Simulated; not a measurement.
# Absorption coefficient of AlP

AlP in the cubic space group F4̄3m, a = 5.451 Å. The run used PBE, for independent particles, on a mesh of 8 × 8 × 8 k-points, with Gaussian lines of 0.17 eV full width. The curve follows from the dielectric function.

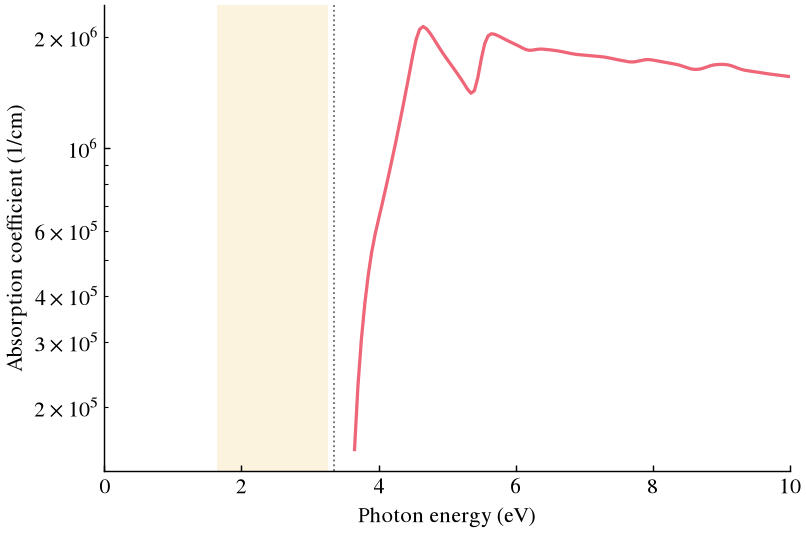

The dotted line marks the smallest vertical gap on the mesh, 3.35 eV. The absorption curve is drawn from 3.6 eV on, since nearer the gap the width of the lines shapes it. At 4.5 eV the coefficient is 1.8 × 10⁶ per cm, so the intensity falls to 1/e within 5.60 nm. Visible light is shaded.

Weak waves in the curves can still stem from the k-mesh. Excitons are missing, so measured absorption is stronger near its onset. Local fields are left out too. The smallest gap of all, 1.57 eV on the mesh, is indirect; the weak absorption that sets in there needs phonons and is missing here. PBE as a rule gives too small gaps, so direct absorption probably starts at a higher energy in the real crystal.

Unless a measurement is named, the values are calculated.

Run time: 2.6 s on 4 threads of Arm Neoverse V1, shared host (SCF and optical response, PBE, AlP, 2 atoms, k-mesh 8×8×8, cutoff 420 eV, dense mesh 8×8×8).
